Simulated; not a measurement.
**AlBH (doublet): trial inputs and their diagnosis at distance B1–Al2 = 3.965 Å**

3 inputs are run for AlBH (doublet) as typed; the log has to tell whether the result can be used and what must change.

Computed with an electronic-structure code, Gaussian basis. Level: the settings change from run to run.

15 further runs of the same task are left out: 10 that didn't finish, 5 set aside as unsound or not needed.

## 1. The system

The geometry derives from a PBE0/def2-TZVP stationary point (not a proven minimum). One bond is set to the value named and the two fragments are kept rigid.

3 atoms, charge 0, spin multiplicity 2.

Atoms are counted from 1 here; the program's logs count them from 0.

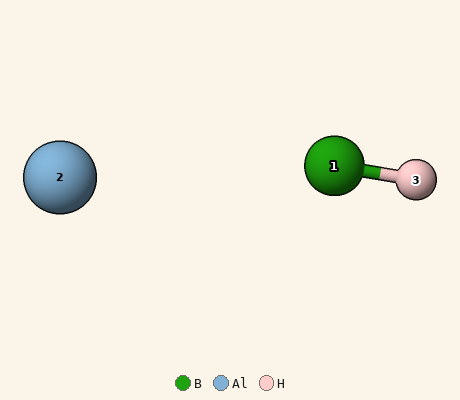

The structure; boron green, aluminium light blue, hydrogen pink; atoms are numbered from 1 in the order of the file.

## 2. Try 1

Contents of in.yaml:

```yaml
crystal:
  periodic: [false, false, false]
  atoms:
    - {symbol: B, position_ang: [0.000000, -0.108987, 0.929040]}
    - {symbol: Al, position_ang: [0.000000, 0.000660, -3.034444]}
    - {symbol: H, position_ang: [0.000000, 0.108328, 2.105405]}
basis:
  gaussian: {orbitals: STO-3G}
magnetization: {spin_polarized: false, initial_magnetization: 1}
correlation: {active_space: {window: {electrons: 1, orbitals: 3}, fixed_orbitals: true, states: [{multiplicity: 2, weights: [0.5, 1, 0.5, 1]}]}}
scf: {lower_state_search: off}
```

Launch:

```
$ dft run in.yaml --threads 1 --pin off --events-out ev --progress --plain --max-ram 2393MiB
```

The log of the run:

```text
Functional definition: HF
  name "HF"
  cite "Fock, Z. Phys. 61, 126 (1930) doi:10.1007/BF01340294"
  parent pbe
  exchange = exact_x
  correlation = 0
these checks for a lower state are left out or cut short: stability, starts, cluster_reference, orbital_swaps, neighbouring_geometries, increment
218 factors; integrals over basis functions are off by at most 2.7e-8 eV
mean field evaluation 1: about -7170.4489 eV, gradient 9.1e0 eV
mean field evaluation 2: about -7170.4560 eV, gradient 9.0e0 eV
mean field evaluation 4: about -7172.9320 eV, gradient 8.0e0 eV
mean field evaluation 8: about -7173.2546 eV, gradient 4.2e-1 eV
mean field evaluation 16: about -7173.2584 eV, gradient 2.8e-6 eV
mean field -7173.25839753 eV, -263.6123839001 hartree, gradient 2.8e-6 eV, S^2 0.750000; 0 other end points of the search recorded, 0 dependent functions left out
reference -7173.25839753 eV, -263.6123839001 hartree; 10, 9 occupied and 5, 6 virtual orbitals, 218 factors
Error: 4 states are sought, and the space of determinants holds 3 states of this symmetry and spin
```

It took 0.06 s on 1 thread of Arm Neoverse V2, shared host.

What is wrong: The run stopped with an error. It says: «4 states are sought, and the space of determinants holds 3 states of this symmetry and spin». Cure: ask for fewer states or enlarge the space.

## 3. Try 2

Contents of in.yaml:

```yaml
crystal:
  periodic: [false, false, false]
  atoms:
    - {symbol: B, position_ang: [0.000000, -0.108987, 0.929040]}
    - {symbol: Al, position_ang: [0.000000, 0.000660, -3.034444]}
    - {symbol: H, position_ang: [0.000000, 0.108328, 2.105405]}
basis:
  gaussian: {orbitals: STO-3G}
correlation: {method: fic_mrcisd_q, electrons: outside_noble_gas, active_space: {window: {electrons: 3, orbitals: 3}}}
accuracy: high
magnetization: {spin_polarized: true, initial_magnetization: 1}
```

Launched as before.

The log of the run:

```text
Error: invalid value for `correlation.active_space`: it starts from restricted Hartree–Fock orbitals; set hamiltonian.xc: hf without magnetization.spin_polarized
```

Run time: 0.03 s. Hardware: 1 thread of Arm Neoverse V2, shared host.

Diagnosis: The run was refused. An active space is asked on unrestricted orbitals. Cure: drop spin_polarized: true.

## 4. Try 3

Contents of in.yaml:

```yaml
crystal:
  periodic: [false, false, false]
  atoms:
    - {symbol: B, position_ang: [0.000000, -0.108987, 0.929040]}
    - {symbol: Al, position_ang: [0.000000, 0.000660, -3.034444]}
    - {symbol: H, position_ang: [0.000000, 0.108328, 2.105405]}
basis:
  gaussian: {orbitals: 6-31G, fitting: {mean_field: def2-universal-jkfit}}
magnetization: {spin_polarized: false, initial_magnetization: 1}
correlation: {method: fic_mrcisd_q, electrons: valence, active_space: {window: {electrons: 3, orbitals: 3}, states: [{multiplicity: 2, irrep: 12, weights: [1]}]}}
scf: {lower_state_search: light}
```

Same command.

The log of the run:

```text
Functional definition: HF
  name "HF"
  cite "Fock, Z. Phys. 61, 126 (1930) doi:10.1007/BF01340294"
  parent pbe
  exchange = exact_x
  correlation = 0
the irreps are read with x along [0.000, 1.000, 0.000], y along [0.000, 0.000, 1.000] and z along [1.000, 0.000, 0.000] of the geometry given
221 factors; integrals over basis functions are off by at most 5.2e-2 eV
mean field evaluation 1: about -7263.1290 eV, gradient 7.1e0 eV
mean field evaluation 2: about -7264.1730 eV, gradient 5.0e0 eV
mean field evaluation 4: about -7264.5752 eV, gradient 4.3e-1 eV
mean field evaluation 8: about -7264.5861 eV, gradient 2.4e-6 eV
mean field evaluation 16: about -7264.5844 eV, gradient 3.6e-1 eV
mean field evaluation 32: about -7261.3902 eV, gradient 1.0e1 eV
mean field evaluation 64: about -7264.5532 eV, gradient 6.2e-1 eV
mean field evaluation 96: about -7264.5344 eV, gradient 6.7e-1 eV
mean field -7264.58614059 eV, -266.9686165535 hartree, gradient 2.4e-6 eV, S^2 0.750000; 13 other end points of the search recorded, 0 dependent functions left out
reference -7264.58614059 eV, -266.9686165535 hartree; 10, 9 occupied and 14, 15 virtual orbitals, 221 factors
Error: the irrep 12 is not accepted for these orbitals, which take A', A'', or 1 to 2
```

Run time: 0.36 s. Hardware: 1 thread of Arm Neoverse V2, shared host.

**Diagnosis.** The run stopped with an error. The symmetry label isn't in the molecule's group. To mend it, name an irrep that the log lists.

## 5. Summary

```csv
try,level,ended,cause,time
1,"CASCI(1,3)/STO-3G",stopped by an error,"4 states are sought, and the space of determinants holds 3 states of this symmetry and spin",0.06 s
2,"MRCISD+Q(3,3)/STO-3G",refused,an active space is asked on unrestricted orbitals,0.03 s
3,"MRCISD+Q(3,3)/6-31G",stopped by an error,the symmetry label isn't in the molecule's group,0.36 s
```

2 stopped by an error, 1 refused.
